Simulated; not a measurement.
# ZrPbO3 (001): surface energy and levels, part 2 of 3

This session takes ZrPbO3 and sets out to cut the (001) surface, relax it and get its surface energy and levels.

DFT PBEsol, scalar-relativistic, plane waves, PAW. The steps go on from the part before.

## 4. The slab as cut, atoms at the bulk's places

A dipole layer in the vacuum cancels the field that periodic copies would set up if the slab's two faces differ.

Contents of input.yaml:

```yaml
crystal:
  lattice:
    - [4.1159824255, 0.0, 0.0]
    - [0.0, 5.860942597, 0.0]
    - [0.0, 0.0, 25.5648441881]
  atoms:
    - { symbol: O, position: [0.0, 0.0, 0.2933716296] }
    - { symbol: Zr, position: [0.5, 0.0, 0.305132756] }
    - { symbol: Pb, position: [0.0, 0.5, 0.3186208432] }
    - { symbol: O, position: [0.5, 0.266255627, 0.3548830619] }
    - { symbol: O, position: [0.5, 0.733744373, 0.3548830619] }
    - { symbol: O, position: [0.0, 0.5, 0.4106200658] }
    - { symbol: Zr, position: [0.5, 0.5, 0.4223811921] }
    - { symbol: Pb, position: [0.0, 0.0, 0.4358692793] }
    - { symbol: O, position: [0.5, 0.766255627, 0.4721314981] }
    - { symbol: O, position: [0.5, 0.233744373, 0.4721314981] }
    - { symbol: O, position: [0.0, 0.0, 0.5278685019] }
    - { symbol: Zr, position: [0.5, 0.0, 0.5396296283] }
    - { symbol: Pb, position: [0.0, 0.5, 0.5531177155] }
    - { symbol: O, position: [0.5, 0.266255627, 0.5893799342] }
    - { symbol: O, position: [0.5, 0.733744373, 0.5893799342] }
    - { symbol: O, position: [0.0, 0.5, 0.6451169381] }
    - { symbol: Zr, position: [0.5, 0.5, 0.6568780644] }
    - { symbol: Pb, position: [0.0, 0.0, 0.6703661517] }
    - { symbol: O, position: [0.5, 0.766255627, 0.7066283704] }
    - { symbol: O, position: [0.5, 0.233744373, 0.7066283704] }
basis:
  ecutwfc: 420
kpoints:
  mp_grid: { grid: [7, 5, 1] }
hamiltonian:
  xc: pbesol
scf:
  occupations: { method: gaussian, width: 0.05 }
output:
  forces: true
  eigenvalues: true
  write_density: true
  write_potential: true
  elf: true
  volumetric_format: npy
efield:
  axis: 3
  dipole_correction: true
  ramp_width: 0.04
```

On the command line:

```bash
$ dft run input.yaml --threads 4 --pin off --max-ram 9216MiB --backend cpu --events-out ev --progress --plain --runs-dir out
```

Standard output:

```text
Warning: RAYON_NUM_THREADS=4 ignored (pool sized by the plan → 4); use --threads N
Engine: dft, aarch64-unknown-linux-gnu
Pseudopotentials: kind: paw
Pseudopotential: O, paw, valence charge 6, recommended cutoff 420 eV (normal), O.paw
Pseudopotential: Zr, paw, valence charge 12, recommended cutoff 420 eV (normal), Zr.paw
Pseudopotential: Pb, paw, valence charge 14, recommended cutoff 420 eV (normal), Pb.paw
Functional definition: PBEsol
  exchange = pbesol_x
  correlation = pbesol_c
Crystal: 20 atoms, lattice volume = 616.714 Å³
Basis set: ecut = 420 eV, 12007 PW (Γ), exchange–correlation on 60×80×360 points (8 copies of the dense FFT grid, shifted against one another)
Bands: 108, of which v1, the nominal top of the filled ones, is band 88 counted from 1 (87 counted from 0)
Symmetry: 4 space group operations
Space group: Pmm2 (ITA 25), of the structure as read, at distance tolerance 8.5e-5 Å
k-points: 12 of 35
Non-local potential: O, projectors of the file, l = 0: 2, l = 1: 2, l = 2: 1
Non-local potential: Zr, projectors of the file, l = 0: 3, l = 1: 2, l = 2: 2, l = 3: 2
Non-local potential: Pb, projectors of the file, l = 0: 2, l = 1: 2, l = 2: 2, l = 3: 2
PAW form: soft (Blöchl's): semilocal exchange-correlation on the pseudo side does not see the compensation charge
PAW frozen core: O, regenerated for the run's functional, and the local potential with it (the file was generated under x = pbe(κ = 0.804, μ = 0.2195149727645171), c = pbe(β = 0.06672455060314922))
PAW frozen core: Zr, regenerated for the run's functional, and the local potential with it (the file was generated under x = pbe(κ = 0.804, μ = 0.2195149727645171), c = pbe(β = 0.06672455060314922))
PAW frozen core: Pb, regenerated for the run's functional, and the local potential with it (the file was generated under x = pbe(κ = 0.804, μ = 0.2195149727645171), c = pbe(β = 0.06672455060314922))
PAW one-centre angular grid: O, 110 points (default); XC on 64 Gauss nodes
PAW one-centre angular grid: Zr, 590 points (default); XC on 64 Gauss nodes
PAW one-centre angular grid: Pb, 590 points (default); XC on 64 Gauss nodes
Initial density: superposition of atomic densities (neutral atoms: chi_scale 0, normalization atom), corrected by the library's trained network
Initial wavefunctions: pseudopotential atomic-orbital guess
Functional: x = pbesol(κ = 0.804, μ = 0.12345679012345678), c = pbesol(β = 0.046)
SCF iter   1: F=—  HF=-70278.519482 eV  |F-HF|=—  |Δ(HF+E_count)|=         —  Δρ=1.25e-2  dr2=9.83e0  ethr=1.77e-3  p=-0.550 e·Å  D=-1.61e-1 V/Å  ΔV_dip=4.12 eV  dr2_dipole=7.48e0  V_vac-E_F(+/−)=7.36/3.24 eV  ⟨swp⟩=8.6  Hψ=6537  notcnv=0
efield: sawtooth ramp at fractional position 0.9800 (placed from the atoms, in the widest stretch of the axis that holds none; the zero of the levels goes with the place), width 0.0400; the density the first Hamiltonian is built on has a dipole p = -0.550 e·Å; the dipole correction subtracts the counter field D = -1.61e-1 V/Å, which shifts the + side's vacuum level by +4.12 eV against the − side's; the planar-averaged density in the ramp window peaks in size at 1.5e-5 e/Å³
preconditioner: auto → Resta (q_TF=auto, 2.214 Å⁻¹)  ε∞=2.9  [insulator: Δε(μ)=0.418 eV  Ē_g=13.202 eV  σ=0.050 eV  W_gap=1.00  n_scr=120 (ndim 8)  ℏωp=18.2 eV  f_vac=0.493  D(μ)=0.00/eV (n_scr^D=0)  ε∞_Penn≈2.9  vacuum switching on, ρ_ref=1.3e-2 e/Å³]
SCF iter   2: F=—  HF=-70349.890610 eV  |F-HF|=—  |Δ(HF+E_count)|=    7.14e1  Δρ=2.06e-1  dr2=5.21e3  ethr=1.77e-3  p=-1.841 e·Å  D=-5.40e-1 V/Å  ΔV_dip=13.81 eV  dr2_dipole=4.24e3  V_vac-E_F(+/−)=12.05/-1.76 eV  ⟨swp⟩=5.1  Hψ=2604  notcnv=0  defer=161  recentre
preconditioner: auto → LDOS  [metal: Δε(μ)=0.016 eV  Ē_g=13.465 eV  σ=0.050 eV  W_gap=0.18  n_scr=120 (ndim 8)  ℏωp=18.7 eV  f_vac=0.494  D(μ)=11.26/eV (n_scr^D=54)  β→1.0]
SCF iter   3: F=—  HF=-70278.406267 eV  |F-HF|=—  |Δ(HF+E_count)|=    7.15e1  Δρ=1.09e-2  dr2=9.49e0  ethr=1.77e-3  p=-0.566 e·Å  D=-1.66e-1 V/Å  ΔV_dip=4.25 eV  dr2_dipole=7.34e0  V_vac-E_F(+/−)=7.43/3.18 eV  ⟨swp⟩=3.2  Hψ=2328  notcnv=0  defer=151
SCF iter   4: F=—  HF=-70278.126471 eV  |F-HF|=—  |Δ(HF+E_count)|=   2.80e-1  Δρ=8.15e-3  dr2=5.96e0  ethr=1.77e-3  p=-0.613 e·Å  D=-1.80e-1 V/Å  ΔV_dip=4.60 eV  dr2_dipole=4.63e0  V_vac-E_F(+/−)=7.61/3.02 eV  ⟨swp⟩=1.0  Hψ=1500  notcnv=0  defer=158
SCF iter   5: F=—  HF=-70278.063509 eV  |F-HF|=—  |Δ(HF+E_count)|=   6.30e-2  Δρ=2.37e-2  dr2=1.86e1  ethr=1.77e-3  p=-0.691 e·Å  D=-2.03e-1 V/Å  ΔV_dip=5.19 eV  dr2_dipole=1.38e1  V_vac-E_F(+/−)=7.84/2.65 eV  ⟨swp⟩=1.7  Hψ=1511  notcnv=0  defer=171  recentre
SCF iter   6: F=—  HF=-70277.923694 eV  |F-HF|=—  |Δ(HF+E_count)|=   1.40e-1  Δρ=5.11e-3  dr2=2.07e-1  ethr=1.77e-3  p=-0.663 e·Å  D=-1.94e-1 V/Å  ΔV_dip=4.97 eV  dr2_dipole=2.23e-2  V_vac-E_F(+/−)=7.78/2.81 eV  ⟨swp⟩=1.1  Hψ=1122  notcnv=0  defer=171
SCF iter   7: F=—  HF=-70277.909482 eV  |F-HF|=—  |Δ(HF+E_count)|=   1.42e-2  Δρ=2.47e-3  dr2=4.76e-1  ethr=1.18e-4  p=-0.667 e·Å  D=-1.96e-1 V/Å  ΔV_dip=5.00 eV  dr2_dipole=3.46e-1  V_vac-E_F(+/−)=7.82/2.81 eV  ⟨swp⟩=2.2  Hψ=2035  notcnv=0  defer=170
SCF iter   8: F=—  HF=-70277.900825 eV  |F-HF|=—  |Δ(HF+E_count)|=   8.66e-3  Δρ=2.08e-3  dr2=4.17e-1  ethr=1.18e-4  p=-0.672 e·Å  D=-1.97e-1 V/Å  ΔV_dip=5.04 eV  dr2_dipole=3.23e-1  V_vac-E_F(+/−)=7.84/2.80 eV  ⟨swp⟩=2.0  Hψ=1599  notcnv=0  defer=170
SCF iter   9: F=—  HF=-70277.893244 eV  |F-HF|=—  |Δ(HF+E_count)|=   7.58e-3  Δρ=1.10e-3  dr2=1.05e-1  ethr=1.18e-4  p=-0.681 e·Å  D=-2.00e-1 V/Å  ΔV_dip=5.10 eV  dr2_dipole=7.95e-2  V_vac-E_F(+/−)=7.86/2.76 eV  ⟨swp⟩=1.8  Hψ=1353  notcnv=0  defer=170
SCF iter  10: F=—  HF=-70277.894581 eV  |F-HF|=—  |Δ(HF+E_count)|=   1.34e-3  Δρ=2.46e-3  dr2=3.80e-1  ethr=5.98e-5  p=-0.689 e·Å  D=-2.02e-1 V/Å  ΔV_dip=5.17 eV  dr2_dipole=3.03e-1  V_vac-E_F(+/−)=7.88/2.72 eV  ⟨swp⟩=1.9  Hψ=1337  notcnv=0  defer=170  recentre
SCF iter  11: F=—  HF=-70277.891738 eV  |F-HF|=—  |Δ(HF+E_count)|=   2.84e-3  Δρ=1.33e-3  dr2=1.04e-1  ethr=5.98e-5  p=-0.697 e·Å  D=-2.04e-1 V/Å  ΔV_dip=5.23 eV  dr2_dipole=8.25e-2  V_vac-E_F(+/−)=7.89/2.67 eV  ⟨swp⟩=1.2  Hψ=1409  notcnv=0  defer=170
SCF iter  12: F=—  HF=-70277.890491 eV  |F-HF|=—  |Δ(HF+E_count)|=   1.25e-3  Δρ=8.81e-4  dr2=4.12e-2  ethr=5.93e-5  p=-0.701 e·Å  D=-2.06e-1 V/Å  ΔV_dip=5.26 eV  dr2_dipole=3.27e-2  V_vac-E_F(+/−)=7.90/2.64 eV  ⟨swp⟩=1.1  Hψ=1131  notcnv=0  defer=170
SCF iter  13: F=—  HF=-70277.889695 eV  |F-HF|=—  |Δ(HF+E_count)|=   7.96e-4  Δρ=1.98e-4  dr2=5.85e-4  ethr=2.34e-5  p=-0.707 e·Å  D=-2.07e-1 V/Å  ΔV_dip=5.30 eV  dr2_dipole=2.30e-4  V_vac-E_F(+/−)=7.90/2.60 eV  ⟨swp⟩=2.0  Hψ=1351  notcnv=0  defer=170
SCF iter  14: F=—  HF=-70277.889494 eV  |F-HF|=—  |Δ(HF+E_count)|=   2.01e-4  Δρ=6.77e-5  dr2=1.88e-4  ethr=3.32e-7  p=-0.707 e·Å  D=-2.07e-1 V/Å  ΔV_dip=5.30 eV  dr2_dipole=1.11e-4  V_vac-E_F(+/−)=7.90/2.60 eV  ⟨swp⟩=2.8  Hψ=1984  notcnv=0  defer=170
SCF iter  15: F=—  HF=-70277.889509 eV  |F-HF|=—  |Δ(HF+E_count)|=   1.51e-5  Δρ=3.74e-5  dr2=4.72e-5  ethr=1.07e-7  p=-0.707 e·Å  D=-2.07e-1 V/Å  ΔV_dip=5.30 eV  dr2_dipole=2.28e-5  V_vac-E_F(+/−)=7.90/2.60 eV  ⟨swp⟩=2.0  Hψ=1436  notcnv=0  defer=170
SCF iter  16: F=—  HF=-70277.889338 eV  |F-HF|=—  |Δ(HF+E_count)|=   1.70e-4  Δρ=2.15e-5  dr2=6.58e-6  ethr=2.68e-8  p=-0.707 e·Å  D=-2.07e-1 V/Å  ΔV_dip=5.30 eV  dr2_dipole=7.81e-7  V_vac-E_F(+/−)=7.90/2.60 eV  ⟨swp⟩=2.1  Hψ=1560  notcnv=0  defer=170
SCF iter  17: F=—  HF=-70277.889339 eV  |F-HF|=—  |Δ(HF+E_count)|=   7.37e-7  Δρ=1.02e-5  dr2=2.19e-6  ethr=3.74e-9  p=-0.707 e·Å  D=-2.07e-1 V/Å  ΔV_dip=5.30 eV  dr2_dipole=1.40e-6  V_vac-E_F(+/−)=7.90/2.60 eV  ⟨swp⟩=2.0  Hψ=2045  notcnv=0  defer=170
SCF iter  18: F=—  HF=-70277.889339 eV  |F-HF|=—  |Δ(HF+E_count)|=   3.81e-7  Δρ=7.25e-6  dr2=6.64e-7  ethr=1.24e-9  p=-0.707 e·Å  D=-2.07e-1 V/Å  ΔV_dip=5.30 eV  dr2_dipole=2.58e-7  V_vac-E_F(+/−)=7.90/2.60 eV  ⟨swp⟩=2.0  Hψ=1539  notcnv=0  defer=170
SCF iter  19: F=—  HF=-70277.889339 eV  |F-HF|=—  |Δ(HF+E_count)|=   9.32e-8  Δρ=3.13e-6  dr2=1.47e-7  ethr=3.77e-10  p=-0.707 e·Å  D=-2.07e-1 V/Å  ΔV_dip=5.30 eV  dr2_dipole=2.74e-8  V_vac-E_F(+/−)=7.90/2.60 eV  ⟨swp⟩=2.0  Hψ=1885  notcnv=0  defer=170
SCF iter  20: F=-70277.889339 eV  HF=-70277.889339 eV  |F-HF|=2.19e-8  |Δ(HF+E_count)|=   5.56e-8  Δρ=1.30e-6  dr2=5.87e-8  ethr=5.68e-11  p=-0.707 e·Å  D=-2.07e-1 V/Å  ΔV_dip=5.30 eV  dr2_dipole=2.01e-8  V_vac-E_F(+/−)=7.90/2.60 eV  ⟨swp⟩=21.6  Hψ=11938  notcnv=0
SCF 1 converged in 20 iterations: F = -70277.889339 eV  dr2 = 5.87e-8
WARN: The output density's exchange-correlation potential varies sharply where the density is thin. Do not read a vacuum level from v_tot or v_xc, or from such a field of the output density. On a cell that repeats whose density bears no net charge and no dipole along the vacuum's axis use v_es (v_loc + v_h of the components); under efield.dipole_correction with no amplitude use v_es + v_field, which holds any external_charges[].barrier, or the levels of the report's work_function block, which leave it out; under a non-zero efield.amplitude the vacuum is tilted and has no level; on a cell that repeats and bears such a dipole with no correction it is tilted too, and efield.dipole_correction with no amplitude gives each side of its ramp a level where efield: is served; in a cell that repeats whose density bears a net charge (total_charge, or a fill off its count) it is curved and has none; of a slab under crystal.periodic whose density bears no net charge use v_es, which has a level on each side, short of where the two are joined; of another it falls or rises all the way out and has none; of a slab beside external_charges read slab_vacuum_level instead, which it has where they leave it neutral. The grid or the basis barely resolves most such structure, and the values can differ between equally converged runs; as a rule a tighter scf.convergence.dr2_threshold does not remove it. Where the density itself ripples (under the LDA too) a higher basis.ecutwfc lessens it. The files hold the spikes' plane waves up to the density's cutoff. Files: v_tot_of_output_density and the like, and their columns of v_z.tsv (output.write_potential); v_xc_of_output_density and the like, and their columns of v_comp_z.tsv (output.write_potential_components). Measured: with its Gaussian average of σ = 0.25 Å subtracted twice, the exchange-correlation potential is over 0.1 eV at 151 of the grid points where the equally averaged density (valence and model cores) is under 1e-3 e/Å³, and 0.254 eV at the most among them, at an averaged density of 8.5e-7 e/Å³. The input density's (outcome.potential() and, of a run that writes arrays, v_tot and v_xc) is over 0.1 eV, so measured, at 113 points of its own thin density, 0.162 eV at the most. See output.write_potential in the manual, Limitations
SCF converged after 20 iterations
Free energy (F): -70277.889339 eV
Harris-Foulkes:  -70277.889339 eV  (|F-HF|=2.19e-8)
Internal energy: -70277.870443 eV  (E = F + TS)
E sigma→0 (E₀):  -70277.879891 eV
Entropy (-TS):   -0.018897 eV (-0.945 meV/atom)
Fermi energy:    2.364916 eV
Dipole field:    D = -0.207482 V/Å  (p = -0.707137 e·Å, saw-weighted, corrected)
Work function:   Φ+ = 7.8992 eV   Φ− = 2.5950 eV
Levels:          The Fermi level and band energies are counted from a zero that moves with the ramp; work functions are not
--- Per-component energies (eV) ---
  E_band       = -2034.273701
  E_kinetic    = 4571.212333
  E_local      = -152996.943920  (includes V_loc(G=0)·N_el)
  E_nonlocal   = 2300.595219
  E_hartree    = 74289.676054
  E_xc         = -2393.966267
  E_vxc        = -2415.430317  (∫ρ·V_xc dr)
  E_paw        = -54434.623597  (= ΣΔE_a)
  E_vpaw       = -2070.709518  (= ΣTr[D̂ρ^β])
  E_aug_tail   = 0.029224  (compensation charges beyond the density's cutoff)
  E_efield     = 0.073359  (sawtooth field / dipole correction)
  E_vefield    = -2.409759  (∫n·V_field dr)
  E_ewald      = 58384.742349
  E_core_change = 1.334803  (= ΣΔE_core)
  E_smearing   = -0.018897  (= −TS)
  E_closure    = -0.000000  (closes the sum)
  Σ components = -70277.889339   (vs F -70277.889339, Δ=0.00e0)
--- Forces (eV/Å), atoms counted from 1 ---
  atom   1  O      0.00000000     0.00000000    -0.74465203
  atom   2  Zr     0.00000000     0.00000000     3.29560494
  atom   3  Pb     0.00000000     0.00000000     0.27372549
  atom   4  O      0.00000000    -1.23415945    -1.70226576
  atom   5  O      0.00000000     1.23415945    -1.70226576
  atom   6  O      0.00000000     0.00000000    -0.89490353
  atom   7  Zr     0.00000000     0.00000000     2.19212417
  atom   8  Pb     0.00000000     0.00000000     0.90680132
  atom   9  O      0.00000000    -0.51523906    -1.09823213
  atom  10  O      0.00000000     0.51523906    -1.09823213
  atom  11  O      0.00000000     0.00000000    -0.76731679
  atom  12  Zr     0.00000000     0.00000000     1.85165856
  atom  13  Pb     0.00000000     0.00000000     1.13309757
  atom  14  O      0.00000000    -0.64185369    -1.19051724
  atom  15  O      0.00000000     0.64185369    -1.19051724
  atom  16  O      0.00000000     0.00000000    -1.23236288
  atom  17  Zr     0.00000000     0.00000000     2.60825387
  atom  18  Pb     0.00000000     0.00000000     1.71145836
  atom  19  O      0.00000000    -0.02158445    -1.17568736
  atom  20  O      0.00000000     0.02158445    -1.17568736
  max |Σ_I F_I| component: 8.41e-5 eV/Å
--- Band table (eV; the first three rows and the last of 12) ---
  k-point 0: bands = ["-48.3495", "-47.0986", "-45.9736", "-44.4998", "-26.6906", "-26.5720", "-26.4084", "-25.4425", "-25.4241", "-25.3492", "-24.3155", "-24.2998", "-24.2384", "-22.8586", "-22.8372", "-22.7937", "-17.2804", "-17.0936", "-16.8836", "-16.5785", "-16.2059", "-15.7979", "-15.7856", "-15.7453", "-15.6957", "-15.6840", "-15.4148", "-15.3796", "-15.0080", "-14.9447", "-14.8882", "-14.8865", "-14.7808", "-14.6940", "-14.4776", "-14.3026", "-13.9105", "-13.8479", "-13.8455", "-13.7271", "-13.4490", "-13.3844", "-13.2616", "-13.1373", "-13.1063", "-13.0983", "-12.6197", "-12.3398", "-7.2029", "-6.2495", "-5.2090", "-4.0524", "-3.9937", "-3.7091", "-3.4307", "-3.0309", "-2.9517", "-2.5518", "-2.4831", "-2.4634", "-2.3407", "-2.2336", "-2.1208", "-2.0775", "-1.9755", "-1.5551", "-1.4663", "-1.3929", "-1.3734", "-1.2912", "-1.2481", "-1.0998", "-0.7603", "-0.5211", "-0.3448", "-0.3116", "-0.2913", "-0.2160", "0.0900", "0.4199", "0.7403", "0.8318", "0.9706", "1.3494", "1.4813", "1.5744", "2.0135", "2.3051", "2.6717", "3.0814", "3.0891", "3.4472", "3.7789", "4.5420", "4.7205", "4.7871", "4.9053", "5.0165", "5.2837", "5.4584", "5.5911", "5.6527", "5.7387", "5.8589", "5.8654", "6.2811", "6.5064", "6.5755"]
[... 3 lines left out ...]
```

It took 60 s on 4 threads of Arm Neoverse V1, shared host; peak memory 1.9 GiB.

From the log: work function 7.90 eV (top face), 2.59 eV (bottom face); dipole along +c -0.707 e·Å per cell.

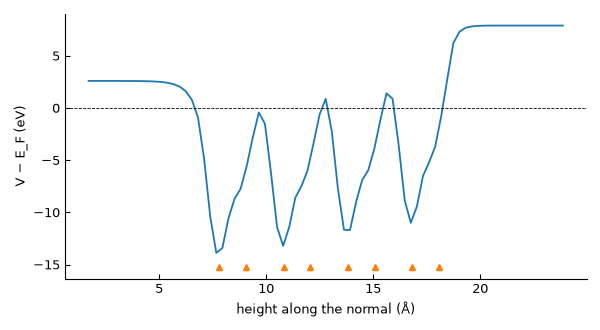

Plane-averaged electrostatic potential energy of an electron across the slab, counted from the Fermi level; triangles mark the atomic planes. The flat parts are the vacuum levels.

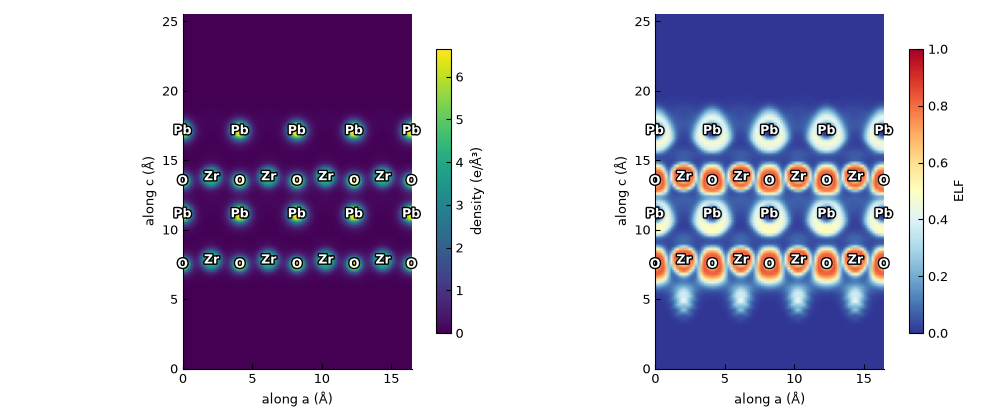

Density (left) and ELF (right) in a lattice plane of the grid's cell (edges 4.12 and 25.56 Å, at 0.000 of the third edge), which holds O and Zr and Pb. Only atoms in the plane are labelled; the density scale stops at 6.65 e/Å³. Both are smooth fields of the valence electrons: close to the nuclei they are not physical.

Maxima of ELF outside the ion cores: 0.88 beside O, off the lines to its neighbours, 0.7 Å from O; 0.84 in the shell around O, 0.7 Å from O; 0.55 beside Pb, off the lines to its neighbours, 1.6 Å from Pb.

[end of part 2 of 3]
